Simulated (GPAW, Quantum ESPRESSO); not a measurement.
# O K-edge XANES of RbHO (Cmc2_1), part 4 of 6

Aim: the O K edge of RbHO (Cmc2_1) by two routes, a Lanczos recursion (XSpectra) and a sum over empty bands (GPAW), to see which features are robust.

Quantum ESPRESSO 7.5 and GPAW 26.7.0; core-hole supercells, plane-wave PAW LDA.

So far. Step 8 (Spectrum with FCH, O atom 3 (Quantum ESPRESSO)): The hole costs E(hole) − E(ground) = 527.79 eV, and the lowest empty level of the hole cell lies at 6.87 eV, which puts the zero at 534.67 eV. One term is added: -8.83 eV, since the hole is spin-paired here and a spin-polarised one costs that much less in the free atom (computed apart). The photon energy is then 525.84 eV.

### Step 12. The field without a hole (GPAW)

Level of this step: plane-wave PAW DFT, LDA, self-consistent field (GPAW).

The second program starts from its own ground state, on the same cell and functional.

scf.py

```python
import numpy as np
from ase import Atoms
from ase.parallel import parprint, paropen
from gpaw import GPAW, PW, FermiDirac, Mixer, MixerDif, setup_paths
from gpaw.test import gen
setup_paths.insert(0, '.')
gen('O', name='nch1s', xcname='LDA', corehole=(1, 0, 0), write_xml=True)
from gpaw.mpi import world
world.barrier()

atoms = Atoms('Rb2O2H2',
    cell=[[2.0588963, -5.39404481, 0],
     [2.0588963, 5.39404481, 0],
     [0, 0, 4.20268733]],
    scaled_positions=[[0.36178992, 0.63821008, 0.7610599],
     [0.63821008, 0.36178992, 0.2610599],
     [0.0982091, 0.9017909, 0.73753985],
     [0.9017909, 0.0982091, 0.23753985],
     [0.03224835, 0.96775165, 0.89679226],
     [0.96775165, 0.03224835, 0.39679226]],
    pbc=True)
atoms.calc = calc = GPAW(legacy_gpaw=True, mode=PW(500), xc='LDA', setups={2: 'nch1s'},
    kpts={'size': (7, 7, 6), 'gamma': True}, occupations=FermiDirac(0.05),
    charge=0, mixer=Mixer(0.1, 5, 50), maxiter=150,
    convergence={'density': 0.0001}, txt='scf.txt')
energy = atoms.get_potential_energy() + calc.get_reference_energy()
ef = calc.get_fermi_level()
out = dict(energy=energy, fermi=ef, forces=atoms.get_forces().tolist())
parprint(f'all-electron energy {energy:.4f} eV, Fermi level {ef:.4f} eV')
ev = np.array([[calc.get_eigenvalues(k, s) for k in range(len(calc.get_ibz_k_points()))] for s in range(calc.get_number_of_spins())])
out['homo'], out['lumo'], out['counts'] = ev[ev < ef].max(), ev[ev > ef].min(), sorted(set((ev < ef).sum((0, 2)).tolist()))
out['filled'] = (ev[:, 0] < ef).sum(1).tolist()
import json
with paropen('out.json', 'w') as f:
    json.dump(out, f)
```

Launch:

```console
$ OMP_NUM_THREADS=1 mpirun -n 4 gpaw python scf.py
```

Numbers of over 12 decimals in the logs are rounded to 6 here.

Log:

```text
Input parameters:
  convergence: {density: 0.0001}
  kpts: {gamma: True,
         size: (7, 7, 6)}
  maxiter: 150
  mixer: {backend: pulay,
          beta: 0.1,
          method: separate,
          nmaxold: 5,
          weight: 50}
  mode: {ecut: 500.0,
         name: pw}
  occupations: {fixmagmom: False,
                name: fermi-dirac,
                width: 0.05}
  setups: {2: nch1s}

Initialize ...

[...]
2s(2) :    -0.872866     1.079797
*s    :     0.127134
2p(4) :    -0.337925     0.876472
*p    :     0.662075
*d    :     0.000000
--------------------------------

Diagonalizing with gridspacing h=0.050

state   all-electron     PAW
-------------------------------
2s:      -0.872866    -0.873954
2p:      -0.337925    -0.341740
*d:                    0.050276
*f:                    0.077289
-------------------------------
all-electron energy -166121.8313 eV, Fermi level 3.4710 eV
[key lines of the parts left out:]
Converged after 17 iterations.
Dipole moment: (-0.000000, -0.000000, 1.095549) |e|*Ang
Free energy:    -28.243847
Fermi level: 3.47101
```

The mesh shows a gap of 3.41 eV, so the hole is first treated in a charged cell, without the excited electron.

### Step 13. Spectrum without a core hole, O atom 3 (GPAW)

Without a hole the spectrum is the empty density of states of the right symmetry on the absorber, weighted by matrix elements. It needs only the small cell and serves as the baseline. The data set with a hole of occupation 0 only carries the core orbital.

xas.py

```python
import numpy as np
from ase import Atoms
from ase.parallel import parprint, paropen
from gpaw import GPAW, PW, FermiDirac, Mixer, MixerDif, setup_paths
from gpaw.test import gen
setup_paths.insert(0, '.')
gen('O', name='nch1s', xcname='LDA', corehole=(1, 0, 0), write_xml=True)
from gpaw.mpi import world
world.barrier()

atoms = Atoms('Rb2O2H2',
    cell=[[2.0588963, -5.39404481, 0],
     [2.0588963, 5.39404481, 0],
     [0, 0, 4.20268733]],
    scaled_positions=[[0.36178992, 0.63821008, 0.7610599],
     [0.63821008, 0.36178992, 0.2610599],
     [0.0982091, 0.9017909, 0.73753985],
     [0.9017909, 0.0982091, 0.23753985],
     [0.03224835, 0.96775165, 0.89679226],
     [0.96775165, 0.03224835, 0.39679226]],
    pbc=True)
atoms.calc = calc = GPAW(legacy_gpaw=True, mode=PW(500), xc='LDA', setups={2: 'nch1s'},
    kpts={'size': (7, 7, 6), 'gamma': True}, occupations=FermiDirac(0.02),
    charge=0, mixer=Mixer(0.1, 5, 50), maxiter=150,
    convergence={'density': 0.0001}, txt='scf.txt')
energy = atoms.get_potential_energy() + calc.get_reference_energy()
ef = calc.get_fermi_level()
out = dict(energy=energy, fermi=ef, forces=atoms.get_forces().tolist())
parprint(f'all-electron energy {energy:.4f} eV, Fermi level {ef:.4f} eV')
ev = np.array([[calc.get_eigenvalues(k, s) for k in range(len(calc.get_ibz_k_points()))] for s in range(calc.get_number_of_spins())])
out['homo'], out['lumo'], out['counts'] = ev[ev < ef].max(), ev[ev > ef].min(), sorted(set((ev < ef).sum((0, 2)).tolist()))
out['filled'] = (ev[:, 0] < ef).sum(1).tolist()

from ase.units import Ha
from gpaw.xas import dipole_matrix_elements
nb = int(calc.get_number_of_electrons() / 2) + 59
top, nb = nb, nb + 8 + nb // 12
nscf = calc.fixed_density(kpts={'size': (6, 6, 5), 'gamma': True}, nbands=nb,
    convergence={'bands': top, 'eigenstates': 1e-5}, maxiter=60, txt='nscf.txt')
cell = atoms.cell.array
ops = [cell.T @ U.T @ np.linalg.inv(cell.T) for U in nscf.wfs.kd.symmetry.op_scc]
filled = [16]  # bands filled in the ground state, by spin
E = np.arange(-25, 34, 0.1)
fwhm = np.interp(E, [4, 25], [0.9, 3.5])
Y, X, zero, highest = 0, 0, 1e9, 1e9
for spin in range(nscf.get_number_of_spins()):
    wfs = nscf.wfs
    A = dipole_matrix_elements(wfs.setups[2])
    eps = np.zeros((wfs.kd.nibzkpts, nb))
    d = np.zeros((3, A.shape[1], wfs.kd.nibzkpts, nb), complex)
    for kpt in wfs.kpt_u:
        if kpt.s == spin and 2 in kpt.P_ani:
            eps[kpt.k] = kpt.eps_n * Ha
            d[:, :, kpt.k] = (kpt.weight * wfs.nspins / 2) ** 0.5 * np.inner(A, kpt.P_ani[2])
    world.sum(eps)
    world.sum(d)
    T = np.einsum('amkn,bmkn->abkn', d, d.conj()).real
    T = sum(np.einsum('ai,ijkn,bj->abkn', R, T, R) for R in ops) / len(ops)
    empty = np.ones_like(eps, bool) & (np.arange(nb) >= filled[spin])
    zero, highest = min(zero, eps[empty].min()), min(highest, eps[:, top - 1].min())
    lines = [(eps, T, empty)] if spin == 0 else lines + [(eps, T, empty)]
for eps, T, empty in lines:
    f = np.einsum('aakn->akn', T).reshape(3, -1)
    x = eps.ravel() - zero
    w = np.interp(x, E, fwhm) / 2.35482
    g = np.exp(-0.5 * ((E[:, None] - x) / w) ** 2) / (w * (2 * np.pi) ** 0.5)
    Y = Y + (f * empty.ravel()) @ g.T
    X = X + (f * ~empty.ravel()) @ g.T
out.update(E=E.round(2).tolist(), xas=Y.tolist(), xes=X.tolist(), zero=zero, valid=highest - zero, nk=len(eps), nb=nb)
for i in range(0, len(E), 10):
    parprint(f'{E[i]:7.2f}', *(f'{v:10.3e}' for v in Y[:, i]))
import json
with paropen('out.json', 'w') as f:
    json.dump(out, f)
```

Launch:

```console
$ OMP_NUM_THREADS=1 mpirun -n 4 gpaw python xas.py
```

Log:

```text
Input parameters:
  convergence: {density: 0.0001}
  kpts: {gamma: True,
         size: (7, 7, 6)}
  maxiter: 150
  mixer: {backend: pulay,
          beta: 0.1,
          method: separate,
          nmaxold: 5,
          weight: 50}
  mode: {ecut: 500.0,
         name: pw}
  occupations: {fixmagmom: False,
                name: fermi-dirac,
                width: 0.02}
  setups: {2: nch1s}

Initialize ...

[...]
*p    :     0.662075
*d    :     0.000000
--------------------------------

Diagonalizing with gridspacing h=0.050

state   all-electron     PAW
-------------------------------
2s:      -0.872866    -0.873954
2p:      -0.337925    -0.341740
*d:                    0.050276
*f:                    0.077289
-------------------------------
all-electron energy -166121.8313 eV, Fermi level 4.6533 eV
[...]
32.00  6.000e-05  7.119e-05  6.115e-05
  33.00  5.573e-05  6.606e-05  5.565e-05
[key lines of the parts left out:]
Converged after 17 iterations.
Dipole moment: (-0.000000, -0.000000, 1.095549) |e|*Ang
Free energy:    -28.243847
Fermi level: 4.65328
```

The O K spectrum, O atom 3, no core hole (energy from the lowest empty level; intensity scaled to a mean of 1 over the first 20 eV; polarised curves are means over the symmetry-equivalent atoms):

| E (eV) | isotropic | ε ∥ x | ε ∥ y | ε ∥ z |
| --- | --- | --- | --- | --- |
| -2.0 | 0.00 | 0.00 | 0.00 | 0.00 |
| -0.5 | 0.00 | 0.00 | 0.00 | 0.00 |
| 1.0 | 0.12 | 0.11 | 0.12 | 0.14 |
| 2.5 | 1.11 | 1.23 | 1.06 | 1.04 |
| 4.0 | 1.46 | 1.49 | 1.57 | 1.32 |
| 5.5 | 1.87 | 2.25 | 1.72 | 1.66 |
| 7.0 | 1.64 | 1.10 | 1.59 | 2.23 |
| 8.5 | 1.59 | 1.29 | 1.43 | 2.06 |
| 10.0 | 1.19 | 0.48 | 1.73 | 1.35 |
| 11.5 | 0.81 | 0.59 | 1.16 | 0.66 |
| 13.0 | 0.70 | 0.46 | 1.06 | 0.59 |
| 14.5 | 0.71 | 0.67 | 0.68 | 0.78 |
| 16.0 | 0.83 | 1.12 | 0.59 | 0.77 |
| 17.5 | 0.74 | 1.02 | 0.62 | 0.59 |
| 19.0 | 0.69 | 0.88 | 0.65 | 0.55 |
| 20.5 | 0.76 | 0.77 | 0.79 | 0.71 |
| 22.0 | 0.86 | 0.74 | 0.91 | 0.93 |
| 23.5 | 0.87 | 0.69 | 0.91 | 1.01 |
| 25.0 | 0.86 | 0.66 | 0.88 | 1.03 |
| 26.5 | 0.89 | 0.73 | 0.90 | 1.03 |
| 28.0 | 0.92 | 0.83 | 0.94 | 0.99 |
| 29.5 | 0.89 | 0.84 | 0.94 | 0.89 |
| 31.0 | 0.81 | 0.76 | 0.88 | 0.78 |

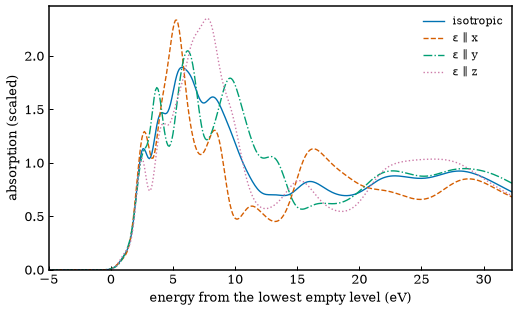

The O K edge, O atom 3, no core hole: main maxima at 2.6, 5.7 and 8.2 eV.

Main maxima below 24 eV (height): 2.6 eV (1.13), 5.7 eV (1.89), 8.2 eV (1.62) and 16.0 eV (0.83). 

The same matrix elements for filled bands give the O K emission of O atom 3 (ground-state approximation; energy from the lowest empty level, largest value 1):

| E (eV) | emission |
| --- | --- |
| -24.0 | 0.00 |
| -22.5 | 0.00 |
| -21.0 | 0.00 |
| -19.5 | 0.01 |
| -18.0 | 0.00 |
| -16.5 | 0.00 |
| -15.0 | 0.00 |
| -13.5 | 0.00 |
| -12.0 | 0.00 |
| -10.5 | 0.00 |
| -9.0 | 0.00 |
| -7.5 | 0.33 |
| -6.0 | 0.00 |
| -4.5 | 0.33 |
| -3.0 | 0.12 |
| -1.5 | 0.00 |
| 0.0 | 0.00 |
| 1.5 | 0.00 |
| 3.0 | 0.00 |

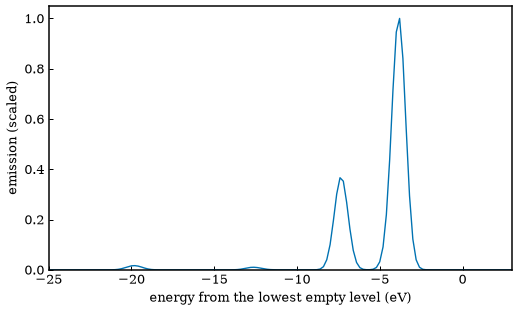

X-ray emission from the filled bands.

Emission maxima: -7.4 eV (0.37) and -3.8 eV (1.00).

### Step 14. Reference energy of the supercell (GPAW)

Total energies of two programs can't be mixed, so the cell and mesh of GPAW's hole run get a reference energy of their own.

scf.py: that of step 12 with these lines changed.

```diff
@@ -10,15 +10,21 @@
 
-atoms = Atoms('Rb2O2H2',
+atoms = Atoms('Rb4O4H4',
     cell=[[2.0588963, -5.39404481, 0],
-     [2.0588963, 5.39404481, 0],
-     [0, 0, 4.20268733]],
-    scaled_positions=[[0.36178992, 0.63821008, 0.7610599],
-     [0.63821008, 0.36178992, 0.2610599],
-     [0.0982091, 0.9017909, 0.73753985],
-     [0.9017909, 0.0982091, 0.23753985],
-     [0.03224835, 0.96775165, 0.89679226],
-     [0.96775165, 0.03224835, 0.39679226]],
+     [4.1177926, 0, 4.20268733],
+     [-4.1177926, 0, 4.20268733]],
+    scaled_positions=[[0.72357984, 0.69963499, 0.06142491],
+     [0.72357984, 0.19963499, 0.56142491],
+     [0.27642016, 0.31142491, 0.94963499],
+     [0.27642016, 0.81142491, 0.44963499],
+     [0.1964182, 0.81966538, 0.91787447],
+     [0.1964182, 0.31966538, 0.41787448],
+     [0.8035818, 0.16787447, 0.06966538],
+     [0.8035818, 0.66787447, 0.56966538],
+     [0.0644967, 0.93227196, 0.9645203],
+     [0.0644967, 0.43227196, 0.46452031],
+     [0.9355033, 0.2145203, 0.18227196],
+     [0.9355033, 0.7145203, 0.68227196]],
     pbc=True)
-atoms.calc = calc = GPAW(legacy_gpaw=True, mode=PW(500), xc='LDA', setups={2: 'nch1s'},
-    kpts={'size': (7, 7, 6), 'gamma': True}, occupations=FermiDirac(0.05),
+atoms.calc = calc = GPAW(legacy_gpaw=True, mode=PW(500), xc='LDA', setups={4: 'nch1s'},
+    kpts={'size': (4, 3, 3), 'gamma': True}, occupations=FermiDirac(0.02),
     charge=0, mixer=Mixer(0.1, 5, 50), maxiter=150,
```

Launch:

```console
$ OMP_NUM_THREADS=1 mpirun -n 4 gpaw python scf.py
```

Log:

```text
Input parameters:
  convergence: {density: 0.0001}
  kpts: {gamma: True,
         size: (4, 3, 3)}
  maxiter: 150
  mixer: {backend: pulay,
          beta: 0.1,
          method: separate,
          nmaxold: 5,
          weight: 50}
  mode: {ecut: 500.0,
         name: pw}
  occupations: {fixmagmom: False,
                name: fermi-dirac,
                width: 0.02}
  setups: {4: nch1s}

Initialize ...

[...]
2s(2) :    -0.872866     1.079797
*s    :     0.127134
2p(4) :    -0.337925     0.876472
*p    :     0.662075
*d    :     0.000000
--------------------------------

Diagonalizing with gridspacing h=0.050

state   all-electron     PAW
-------------------------------
2s:      -0.872866    -0.873954
2p:      -0.337925    -0.341740
*d:                    0.050276
*f:                    0.077289
-------------------------------
all-electron energy -332243.6595 eV, Fermi level 2.5348 eV
[key lines of the parts left out:]
Converged after 17 iterations.
Dipole moment: (1.101837, -0.000000, 0.856107) |e|*Ang
Free energy:    -56.484570
Fermi level: 2.53482
```

Reference energy: -332243.660 eV with the cores included.

[end of part 4 of 6]

[Banner, clock and machine lines of the logs are left out without a mark of their own.]

[Logs are printed without paths, hosts, clocks, repeated set-up lines and the standing remarks that a program may print on its own settings, such as how far it seeks lower states.]

[Hosts, paths, dates, database ids (printed as entryN), source tags and the programs' standing remarks are cut or masked in the printed files.]

[Lists of maxima count a maximum above −3 eV only where it reaches 4 % of the highest in the window and stands out from its surroundings by 2 % of it (1.5 % where it reaches 55 %); shoulders and weaker maxima are passed over, and of the rest the first, up to two pre-edge ones and the few strongest are named.]
